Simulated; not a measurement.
# Zone-centre vibrations of WS₂

Tungstenite (WS₂), trigonal, space group R3m (No. 160); a = 3.131 Å and c = 17.901 Å. Zone-centre modes computed with PBEsol+D4 by linear response (a plane-wave cutoff of 420 eV and 12 × 12 × 12 k-points), at the computed lattice constants. Each line is drawn with a width of 10 cm⁻¹, chosen for the plot; the lines are those of transverse modes, and the longitudinal ones of polar modes lie higher.

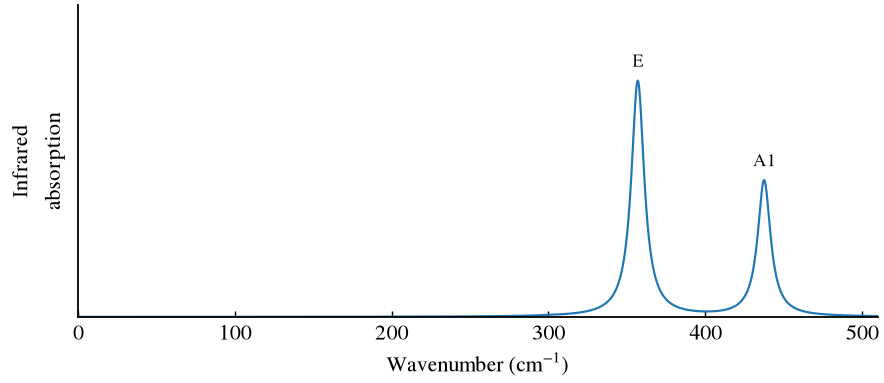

The primitive cell has three atoms, so there are 6 optical modes at the zone centre; they fall on four frequencies. The strongest infrared line is the E one at 357.0 cm⁻¹.

Run time: 3.6 min on 4 threads of Arm Neoverse V1, shared host (DFPT phonons, PBEsol+D4, WS2, 3 atoms, k-mesh 12×12×12, cutoff 420 eV).
